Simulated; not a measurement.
## Electron–phonon scattering in CaSi2 (P-3m1)

How good a conductor is CaSi2 (P-3m1) when only phonons scatter, and how much computing does the answer need?

Calculated with an electronic-structure code; DFT PBEsol, scalar-relativistic, plane waves, PAW, in the first sound run; inputs show where later runs differ.

### 1. Starting point

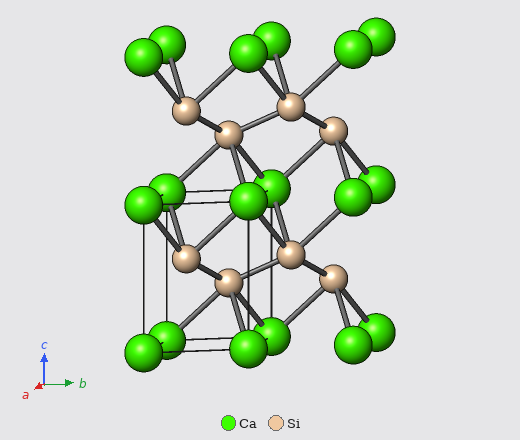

The starting structure, seen slightly off an axis (calcium green, silicon light orange). 1×2×2 cells are drawn. Bonds to atoms that aren't drawn are left out. Some periodic images of atoms are drawn too.

### 2. Rough relaxation

Large forces or a large pressure at the start call for a first relaxation with loose thresholds.

Contents of input.yaml:

```yaml
crystal:
  lattice:
    - [3.85, 0.0, 0.0]
    - [-1.925, 3.3341978046, 0.0]
    - [0.0, 0.0, 5.2]
  atoms:
    - { symbol: Ca, position: [0.0, 0.0, 0.0] }
    - { symbol: Si, position: [0.3333333333, 0.6666666667, 0.4] }
    - { symbol: Si, position: [0.6666666667, 0.3333333333, 0.6] }
kpoints:
  mp_grid: { grid: [6, 6, 4] }
hamiltonian:
  xc: pbesol
scf:
  occupations: { method: gaussian, width: 0.1 }
output:
  forces: true
  stress: true
  eigenvalues: true
relax:
  adjacent_minimum: "off"
  f_tol: 0.05
  max_steps: 80
  cell: { stress_tol: 0.5 }
```

Launch:

```console
> dft run input.yaml --threads 4 --pin off --max-ram 10240MiB --backend cpu --events-out ev --progress --plain --runs-dir out
```

Numbers of over 12 decimals in the logs are rounded to 6 here.

The log of the run:

```text
The last accepted step is kept in <dir> (removed where the run ends without a failure and the disk answers)
Engine: dft, aarch64-unknown-linux-gnu
Pseudopotentials: kind: paw
Pseudopotential: Ca, paw, valence charge 10, recommended cutoff 420 eV (normal), Ca.paw
Pseudopotential: Si, paw, valence charge 4, recommended cutoff 420 eV (normal), Si.paw
Functional definition: PBEsol
  exchange = pbesol_x
  correlation = pbesol_c
Crystal: 3 atoms, lattice volume = 66.751 Å³
Basis set: ecut = 420 eV, 1301 PW (Γ), exchange–correlation on 54×54×72 points (8 copies of the dense FFT grid, shifted against one another)
Bands: 13, of which v1, the nominal top of the filled ones, is band 9 counted from 1 (8 counted from 0)
Symmetry: 12 space group operations
Space group: P-3m1 (ITA 164), of the structure as read, at distance tolerance 4.1e-5 Å
k-points: 24 of 144
Non-local potential: Ca, projectors of the file, l = 0: 3, l = 1: 2, l = 2: 2
Non-local potential: Si, projectors of the file, l = 0: 2, l = 1: 2, l = 2: 2
PAW form: soft (Blöchl's): semilocal exchange-correlation on the pseudo side does not see the compensation charge
PAW frozen core: Ca, regenerated for the run's functional, and the local potential with it (the file was generated under x = pbe(κ = 0.804, μ = 0.219515), c = pbe(β = 0.066725))
PAW frozen core: Si, regenerated for the run's functional, and the local potential with it (the file was generated under x = pbe(κ = 0.804, μ = 0.219515), c = pbe(β = 0.066725))
PAW one-centre angular grid: Ca, 110 points (default); XC on 64 Gauss nodes
PAW one-centre angular grid: Si, 110 points (default); XC on 64 Gauss nodes
Initial density: superposition of atomic densities (neutral atoms: chi_scale 0, normalization atom), corrected by the library's trained network
Initial wavefunctions: pseudopotential atomic-orbital guess
Functional: x = pbesol(κ = 0.804, μ = 0.123457), c = pbesol(β = 0.046)
SCF iter   1: F=—  HF=-3037.804921 eV  |F-HF|=—  |Δ(HF+E_count)|=         —  Δρ=4.86e-3  dr2=2.13e-2  ethr=1.77e-3  ⟨swp⟩=7.1  Hψ=2237  notcnv=0
preconditioner: auto → none  [insulator: Δε(μ)=0.335 eV  Ē_g=6.519 eV  σ=0.100 eV  W_gap=0.68  n_scr=8 (ndim 8)  ℏωp=14.4 eV  f_vac=0.000  D(μ)=0.51/eV (n_scr^D=0)  ε∞_Penn≈5.9]
SCF iter   2: F=—  HF=-3037.800003 eV  |F-HF|=—  |Δ(HF+E_count)|=   4.92e-3  Δρ=1.95e-3  dr2=2.68e-3  ethr=1.18e-4  ⟨swp⟩=2.0  Hψ=562  notcnv=0
SCF iter   3: F=—  HF=-3037.799675 eV  |F-HF|=—  |Δ(HF+E_count)|=   3.28e-4  Δρ=8.71e-4  dr2=5.69e-4  ethr=1.49e-5  ⟨swp⟩=2.1  Hψ=410  notcnv=0
SCF iter   4: F=—  HF=-3037.799610 eV  |F-HF|=—  |Δ(HF+E_count)|=   6.52e-5  Δρ=1.50e-4  dr2=1.82e-5  ethr=3.16e-6  ⟨swp⟩=2.0  Hψ=397  notcnv=0
SCF iter   5: F=—  HF=-3037.799607 eV  |F-HF|=—  |Δ(HF+E_count)|=   3.09e-6  Δρ=2.29e-5  dr2=2.68e-7  ethr=1.01e-7  ⟨swp⟩=2.0  Hψ=419  notcnv=0
SCF iter   6: F=-3037.799607 eV  HF=-3037.799607 eV  |F-HF|=9.90e-9  |Δ(HF+E_count)|=   1.06e-7  Δρ=7.09e-6  dr2=2.04e-8  ethr=5.56e-10  ⟨swp⟩=5.6  Hψ=1578  notcnv=0
SCF 1 converged in 6 iterations: F = -3037.799607 eV  dr2 = 2.04e-8
  greatest PAW one-centre occupation: 0.995 electrons in one spin orbital (limit 2), on the Ca atom at site 0 (counted from 0), in its partial waves of l = 0
relax step   1: F+E_penalty+E_count = -3037.79960693 eV  Δ(F+E_penalty+E_count) = +0.000e0 eV  max|allowed force component| = 8.470e-1 eV/Å  Δτ_max = 0.0000 Å  P = -3.018 GPa  Ω = 66.751 Å³  (6 SCF iters, dr2 threshold 1.00e-7 eV, accepted)
Crystal: 3 atoms, lattice volume = 65.047 Å³
Basis set: ecut = 420 eV, 1277 PW (Γ), exchange–correlation on 54×54×72 points (8 copies of the dense FFT grid, shifted against one another)
Initial density: handed on by an earlier stage of this run
Initial wavefunctions: those handed on with the density
iter 1 solved again at ethr=6.80e-5 eV; its pass at ethr=3.10e-3 eV (dr2=1.22e-2 eV) is discarded
SCF iter   1: F=—  HF=-3037.919892 eV  |F-HF|=—  |Δ(HF+E_count)|=         —  Δρ=3.56e-3  dr2=1.25e-2  ethr=6.80e-5  ⟨swp⟩=1.9  Hψ=2465  notcnv=0
preconditioner: auto → none  [metal: Δε(μ)=0.096 eV  Ē_g=6.786 eV  σ=0.100 eV  W_gap=0.44  n_scr=8 (ndim 8)  ℏωp=14.6 eV  f_vac=0.000  D(μ)=0.80/eV (n_scr^D=2)]
SCF iter   2: F=—  HF=-3037.917391 eV  |F-HF|=—  |Δ(HF+E_count)|=   2.50e-3  Δρ=1.76e-3  dr2=2.15e-3  ethr=6.80e-5  ⟨swp⟩=2.0  Hψ=492  notcnv=0
SCF iter   3: F=—  HF=-3037.917008 eV  |F-HF|=—  |Δ(HF+E_count)|=   3.83e-4  Δρ=8.38e-4  dr2=3.51e-4  ethr=1.20e-5  ⟨swp⟩=2.0  Hψ=397  notcnv=0
SCF iter   4: F=—  HF=-3037.917002 eV  |F-HF|=—  |Δ(HF+E_count)|=   6.52e-6  Δρ=3.67e-4  dr2=6.86e-5  ethr=1.95e-6  ⟨swp⟩=1.0  Hψ=312  notcnv=0
SCF iter   5: F=—  HF=-3037.916997 eV  |F-HF|=—  |Δ(HF+E_count)|=   4.51e-6  Δρ=8.18e-5  dr2=3.42e-6  ethr=3.81e-7  ⟨swp⟩=1.4  Hψ=346  notcnv=0
SCF iter   6: F=-3037.916998 eV  HF=-3037.916998 eV  |F-HF|=1.02e-8  |Δ(HF+E_count)|=   1.39e-7  Δρ=9.77e-6  dr2=3.07e-8  ethr=1.67e-9  ⟨swp⟩=3.4  Hψ=1321  notcnv=0
SCF 2 converged in 6 iterations: F = -3037.916998 eV  dr2 = 3.07e-8
relax step   2: F+E_penalty+E_count = -3037.91699754 eV  Δ(F+E_penalty+E_count) = -1.174e-1 eV  max|allowed force component| = 1.546e-1 eV/Å  Δτ_max = 0.0634 Å  P = -2.242 GPa  Ω = 65.047 Å³  energy of the carried Pulay correction = +1.675e-4 eV  (6 SCF iters, dr2 threshold 3.00e-7 eV, accepted)
Crystal: 3 atoms, lattice volume = 61.279 Å³
Basis set: ecut = 420 eV, 1193 PW (Γ), exchange–correlation on 54×54×72 points (8 copies of the dense FFT grid, shifted against one another)
iter 1 solved again at ethr=2.66e-5 eV; its pass at ethr=3.10e-3 eV (dr2=4.79e-3 eV) is discarded
SCF iter   1: F=—  HF=-3037.933667 eV  |F-HF|=—  |Δ(HF+E_count)|=         —  Δρ=1.86e-3  dr2=4.79e-3  ethr=2.66e-5  ⟨swp⟩=1.2  Hψ=2421  notcnv=0
preconditioner: auto → none  [insulator: Δε(μ)=0.162 eV  Ē_g=7.023 eV  σ=0.100 eV  W_gap=0.69  n_scr=8 (ndim 8)  ℏωp=15.0 eV  f_vac=0.000  D(μ)=0.99/eV (n_scr^D=2)  ε∞_Penn≈5.6]
SCF iter   2: F=—  HF=-3037.932307 eV  |F-HF|=—  |Δ(HF+E_count)|=   1.36e-3  Δρ=1.07e-3  dr2=9.15e-4  ethr=2.66e-5  ⟨swp⟩=2.8  Hψ=579  notcnv=0
SCF iter   3: F=—  HF=-3037.932060 eV  |F-HF|=—  |Δ(HF+E_count)|=   2.47e-4  Δρ=4.91e-4  dr2=1.09e-4  ethr=5.08e-6  ⟨swp⟩=2.0  Hψ=398  notcnv=0
SCF iter   4: F=—  HF=-3037.932040 eV  |F-HF|=—  |Δ(HF+E_count)|=   2.02e-5  Δρ=8.45e-5  dr2=3.16e-6  ethr=6.04e-7  ⟨swp⟩=2.0  Hψ=512  notcnv=0
SCF iter   5: F=-3037.932039 eV  HF=-3037.932039 eV  |F-HF|=3.47e-8  |Δ(HF+E_count)|=   3.35e-7  Δρ=1.65e-5  dr2=5.92e-8  ethr=1.67e-9  ⟨swp⟩=5.4  Hψ=1564  notcnv=0
SCF 3 converged in 5 iterations: F = -3037.932039 eV  dr2 = 5.92e-8
relax step   3: F+E_penalty+E_count = -3037.93203935 eV  Δ(F+E_penalty+E_count) = -1.504e-2 eV  max|allowed force component| = 1.139e-1 eV/Å  Δτ_max = 0.0046 Å  P = +1.447 GPa  Ω = 61.279 Å³  energy of the carried Pulay correction = +5.541e-4 eV  (5 SCF iters, dr2 threshold 3.00e-7 eV, accepted)
[...]
relax step   4: F+E_penalty+E_count = -3037.94059304 eV  Δ(F+E_penalty+E_count) = -8.554e-3 eV  max|allowed force component| = 8.180e-2 eV/Å  Δτ_max = 0.0102 Å  P = +0.070 GPa  Ω = 62.364 Å³  energy of the carried Pulay correction = +4.405e-4 eV  (5 SCF iters, dr2 threshold 3.00e-7 eV, accepted)
[...]
relax step   5: F+E_penalty+E_count = -3037.94738492 eV  Δ(F+E_penalty+E_count) = -6.792e-3 eV  max|allowed force component| = 6.873e-2 eV/Å  Δτ_max = 0.0154 Å  P = -0.074 GPa  Ω = 62.119 Å³  energy of the carried Pulay correction = +4.660e-4 eV  (5 SCF iters, dr2 threshold 3.00e-7 eV, accepted)
[...]
relax step   6: F+E_penalty+E_count = -3037.95350111 eV  Δ(F+E_penalty+E_count) = -6.116e-3 eV  max|allowed force component| = 4.825e-2 eV/Å  Δτ_max = 0.0138 Å  P = -0.492 GPa  Ω = 61.959 Å³  energy of the carried Pulay correction = +4.827e-4 eV  (5 SCF iters, dr2 threshold 3.00e-7 eV, accepted)
[...]
relax step   7: F+E_penalty+E_count = -3037.95233185 eV  Δ(F+E_penalty+E_count) = +1.169e-3 eV  max|allowed force component| = 1.051e-1 eV/Å  Δτ_max = 0.0274 Å  P = +0.178 GPa  Ω = 61.069 Å³  energy of the carried Pulay correction = +5.763e-4 eV  (4 SCF iters, dr2 threshold 3.00e-7 eV, rejected (line search))
[...]
relax step   8: F+E_penalty+E_count = -3037.95474098 eV  Δ(F+E_penalty+E_count) = -1.240e-3 eV  max|allowed force component| = 7.151e-4 eV/Å  Δτ_max = 0.0087 Å  P = -0.058 GPa  Ω = 61.428 Å³  energy of the carried Pulay correction = +5.384e-4 eV  (6 SCF iters, accepted)
Basis set: ecut = 420 eV, 1191 PW (Γ), exchange–correlation on 54×54×64 points (8 copies of the dense FFT grid, shifted against one another)
Initial wavefunctions: pseudopotential atomic-orbital guess (no wavefunctions were taken with the density)
iter 1 solved again at ethr=1.37e-7 eV; its pass at ethr=3.10e-3 eV (dr2=2.47e-5 eV) is discarded
SCF iter   1: F=—  HF=-3037.954652 eV  |F-HF|=—  |Δ(HF+E_count)|=         —  Δρ=3.37e-5  dr2=5.18e-8  ethr=1.37e-7  ⟨swp⟩=3.2  Hψ=3031  notcnv=0
preconditioner: auto → none  [insulator: Δε(μ)=0.246 eV  Ē_g=7.151 eV  σ=0.100 eV  W_gap=0.92  n_scr=8 (ndim 8)  ℏωp=15.0 eV  f_vac=0.000  D(μ)=0.26/eV (n_scr^D=0)  ε∞_Penn≈5.4]
SCF iter   2: F=—  HF=-3037.954651 eV  |F-HF|=—  |Δ(HF+E_count)|=   1.60e-6  Δρ=1.70e-5  dr2=1.34e-8  ethr=2.88e-10  ⟨swp⟩=2.0  Hψ=489  notcnv=0
SCF iter   3: F=-3037.954651 eV  HF=-3037.954651 eV  |F-HF|=2.32e-10  |Δ(HF+E_count)|=   1.39e-7  Δρ=7.35e-7  dr2=4.08e-10  ethr=1.67e-11  ⟨swp⟩=3.7  Hψ=1402  notcnv=0
SCF 9 converged in 3 iterations: F = -3037.954651 eV  dr2 = 4.08e-10
relax step   9: F+E_penalty+E_count = -3037.95465082 eV  Δ(F+E_penalty+E_count) = +9.016e-5 eV  max|allowed force component| = 7.528e-4 eV/Å  Δτ_max = 0.0000 Å  P = -0.061 GPa  Ω = 61.428 Å³  stress off target by 1.02e-1 GPa  SCF on the basis re-selected at this cell (its energy is not comparable with the rows above)  (3 SCF iters)
basis re-selected at this cell: Δ(F+E_penalty+E_count) = +9.016e-5 eV, ΔP = -0.003 GPa vs the last step (what re-selecting the basis moved, of the pressure what is left beyond the Pulay correction that the steps carried, after the strain that the cell walked since its last selection, with what the two solves' SCF thresholds leave and, on support functions, any second-order correction that the steps lacked; it is no measure of the basis error at this ecutwfc). The dense FFT grid was sized anew with the basis: this SCF ran on 27×27×32 points, the steps before it on 27×27×36, so part of this shift can come from that change (see relax.cell in the input reference). [rest of the remark cut]
SCF converged after 3 iterations
Free energy (F): -3037.954651 eV
Harris-Foulkes:  -3037.954651 eV  (|F-HF|=2.32e-10)
Internal energy: -3037.953341 eV  (E = F + TS)
E sigma→0 (E₀):  -3037.953996 eV
Entropy (-TS):   -0.001310 eV (-0.437 meV/atom)
Fermi energy:    8.278782 eV
--- Per-component energies (eV) ---
  E_band       = -111.479968
  E_kinetic    = 360.252327
  E_local      = -785.411677  (includes V_loc(G=0)·N_el)
  E_nonlocal   = 116.656780
  E_hartree    = 266.044652
  E_xc         = -246.304534
  E_vxc        = -265.460069  (∫ρ·V_xc dr)
  E_paw        = -1834.509760  (= ΣΔE_a)
  E_vpaw       = -69.606519  (= ΣTr[D̂ρ^β])
  E_aug_tail   = 0.000006  (compensation charges beyond the density's cutoff)
  E_ewald      = -914.863051
  E_core_change = 0.181916  (= ΣΔE_core)
  E_smearing   = -0.001310  (= −TS)
  E_closure    = -0.000000  (closes the sum)
  Σ components = -3037.954651   (vs F -3037.954651, Δ=0.00e0)
--- Forces (eV/Å), atoms counted from 1 ---
  atom   1  Ca     0.00000000     0.00000000     0.00000000
  atom   2  Si    -0.00000000     0.00000000     0.00075278
  atom   3  Si     0.00000000    -0.00000000    -0.00075278
  max |Σ_I F_I| component: 4.63e-18 eV/Å
--- Stress (GPa, compression-positive) ---
       -0.101670      -0.000000       0.000000
        0.000000      -0.101670      -0.000000
        0.000000      -0.000000       0.020580
  P = ⅓ Tr σ = -0.0609 GPa (-0.609 kbar)
--- Band table (eV; the first three rows and the last of 24) ---
  k-point 0: bands = [... 5 lower, 4.7172, 6.4178, 6.4178, 6.7470, 9.1404, 10.2101, 10.2101, 11.7629]
  k-point 1: bands = [... 5 lower, 3.3098, 6.5870, 6.5870, 8.5577, 9.3614, 9.4305, 9.4305, 11.3160]
  k-point 2: bands = [... 5 lower, 2.4376, 6.7949, 6.7949, 8.9597, 8.9597, 9.4715, 10.6801, 10.6801]
  k-point 23: bands = [... 5 lower, -0.0315, 3.4045, 5.7916, 5.7916, 9.3850, 11.8128, 11.8128, 12.7223]
--- Relaxed structure (8 steps of the walk, 7 accepted, 1 SCFs on fresh bases) ---
  F+E_penalty+E_count = -3037.95465082 eV   max|allowed force component| = 7.528e-4 eV/Å   (the final SCF, on the basis selected at the relaxed cell)
  cell:  # Å, volume = 61.4283 Å³
    - [3.914204, 0, 0]
    - [-1.957102, 3.389800, 0]
    - [0, 0, 4.629679]
  atoms:
    - { symbol: Ca, position: [0, 0, 0] }
    - { symbol: Si, position: [0.333333, 0.666667, 0.422352] }
    - { symbol: Si, position: [0.666667, 0.333333, 0.577648] }
```

Elapsed: 3.9 s, on 4 threads of Arm Neoverse V1, shared host; peak memory 0.38 GiB; 13 s of CPU time.

The steps of the relaxation:

| step | energy less that of the first step (eV) | largest force component (eV/Å) | pressure (GPa) | volume (Å³) |
| --- | --- | --- | --- | --- |
| 1 | 0.0000 | 0.8470 | -3.02 | 66.75 |
| 2 | -0.1174 | 0.1546 | -2.24 | 65.05 |
| 3 | -0.1324 | 0.1139 | 1.45 | 61.28 |
| 4 | -0.1410 | 0.0818 | 0.07 | 62.36 |
| 5 | -0.1478 | 0.0687 | -0.07 | 62.12 |
| 6 | -0.1539 | 0.0483 | -0.49 | 61.96 |
| 7 | -0.1527 | 0.1051 | 0.18 | 61.07 |
| 8 | -0.1551 | 0.0007 | -0.06 | 61.43 |
| 9* | -0.1550 | 0.0008 | -0.06 | 61.43 |

Relaxation steps marked * repeat the geometry before them on a plane-wave basis chosen anew for their cell, so energy and pressure can jump there. Relaxation step 7 was tried and not accepted.

The run keeps the 12 symmetry operations that it works with, so distortions that break them were not tested.

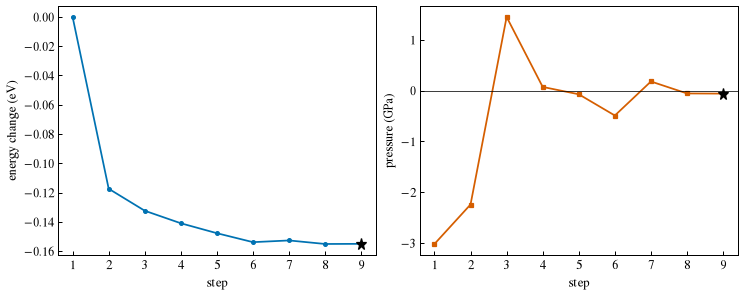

Energy and pressure along the relaxation. Stars mark steps on a basis chosen anew.

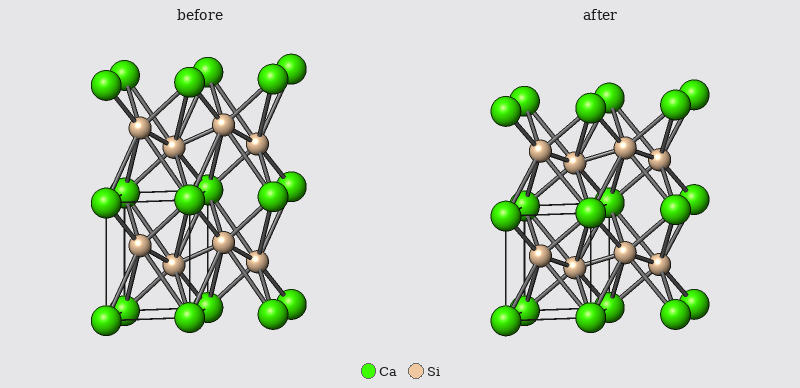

Before and after, at one scale.

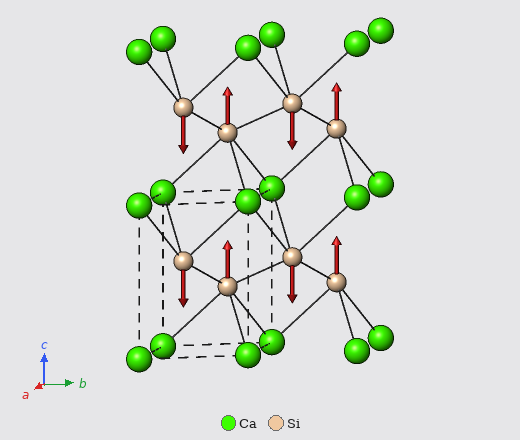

Displacements in the relaxation, exaggerated, measured against the changing cell; the longest in the cell stands for 0.10 Å. Bonds to atoms that aren't drawn are left out. 1×2×2 cells are drawn. Some periodic images of atoms are drawn too.

| conventional cell, symmetrised | before | after | change |
| --- | --- | --- | --- |
| a (Å) | 3.850 | 3.914 | +1.7 % |
| b (Å) | 3.850 | 3.914 | +1.7 % |
| c (Å) | 5.200 | 4.630 | -11.0 % |
| volume (Å³/atom) | 22.25 | 20.48 | -8.0 % |

The atoms that moved most (Å, as changes of fractional coordinates times the final cell):

| atom | dx | dy | dz | length |
| --- | --- | --- | --- | --- |
| Si2 | 0.000 | 0.000 | 0.103 | 0.103 |
| Si3 | 0.000 | 0.000 | -0.103 | 0.103 |

Final coordinates:

```
Ca Si
1.0
     3.91420    0.00000    0.00000
    -1.95710    3.38980    0.00000
     0.00000    0.00000    4.62968
Ca Si
1 2
Direct
  0.00000 0.00000 0.00000
  0.33333 0.66667 0.42235
  0.66667 0.33333 0.57765
```

This step gave:

```
pressure          : -0.06092 GPa
volume per atom   : 20.48 Å³
metallic on mesh  : yes
gap on the k-mesh : 0 eV
```

The largest force is now 7.5e-4 eV/Å and the largest stress component 0.10 GPa.

(Part 1 of 4 ends here.)

[Logs are printed without paths, hosts, clocks, repeated set-up lines and the standing remarks that a program may print on its own settings, such as how far it seeks lower states.]

[Hosts, paths, dates, database ids (printed as entryN), source tags and the programs' standing remarks are cut or masked in the printed files.]
